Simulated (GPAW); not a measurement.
# A spectrum of BaS on a coarse and a fine mesh

BaS, cubic, space group Fm3̄m (No. 225); a = 6.388 Å. Two runs with LDA in GPAW differ in the mesh of k-points alone. The plot shows ε₂, with Lorentzian lines of 0.20 eV full width.

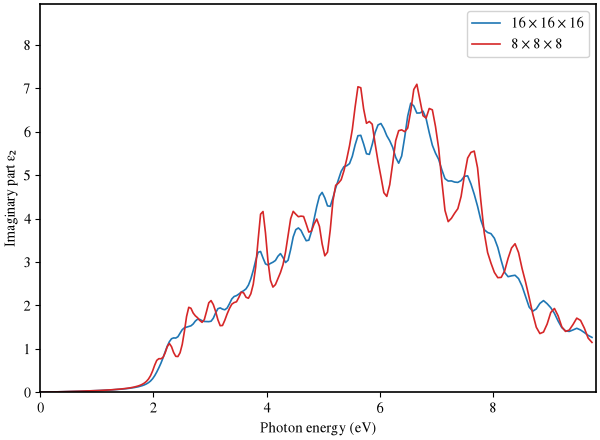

The two curves differ by up to 21 % of the tallest peak. What differs between the meshes belongs to the sampling, not to the crystal: with few points each transition shows as a line of its own. The dielectric constant ε∞ is less sensitive: 4.79 on the coarse mesh and 4.78 on the fine one.

Unless a measurement is named, the values are calculated.

Measured cost of this study's runs, whether or not they are used above (GPAW, LDA, BaS, 2 atoms, cutoff 400 eV), all on 1 thread of Arm Neoverse V2, shared host:

| run | k-mesh | local-field cutoff | wall time |
| --- | --- | --- | --- |
| SCF | 6×6×6 | – | 3.9 s |
| states at fixed density | 16×16×16 | – | 2.8 min |
| dielectric function | 16×16×16 | 50 eV | 20 s |
| states at fixed density | 8×8×8 | – | 37 s |
| dielectric function | 8×8×8 | 50 eV | 6.3 s |

Each time is that of one step. Some steps read the files of earlier runs, which need not all be listed here.
